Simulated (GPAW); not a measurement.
# X-ray absorption near the Ti K edge of TiPd₃ beside the emission into the same level

TiPd₃, cubic, space group Pm3̄m (No. 221); a = 3.820 Å. The nearest neighbours of the Ti atom in question are 12 Pd at 2.70 Å. GPAW gave the spectrum, with LDA and dipole transitions into the empty bands. The core level stays filled, so the final states are those of the ground state. The lines are broadened by a Gaussian of 0.94 eV full width that widens to 3.5 eV at 25 eV.

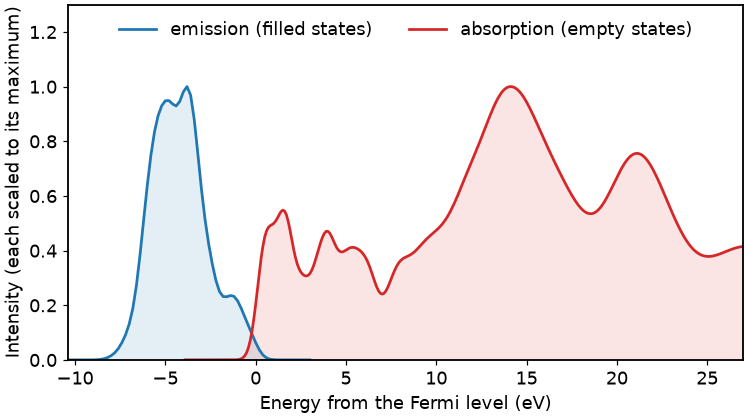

The emission is strongest 3.8 eV below the Fermi level, the absorption 14.1 eV above it. There is no gap on the mesh used, so the filled and empty parts meet. Both parts show the p character at the Ti atom: emission that of the filled bands, absorption that of the empty ones. Such bands belong to the neighbours as well. Quadrupole transitions into the 3d states, which add to the pre-edge, are left out. The missing core hole would change the absorption, in the first few eV most of all.

Unless a measurement is named, the values are calculated.

What the underlying runs cost (GPAW, LDA, TiPd3, 4 atoms, cutoff 430 eV), all on 4 MPI ranks of AMD EPYC 7R43 (Zen 3), shared host:

| run | k-mesh | spectrum's k-mesh | empty bands | wall time |
| --- | --- | --- | --- | --- |
| SCF | 7×7×7 | – | – | 8 s |
| core-level spectrum | 9×9×9 | 7×7×7 | 56 | 19 s |
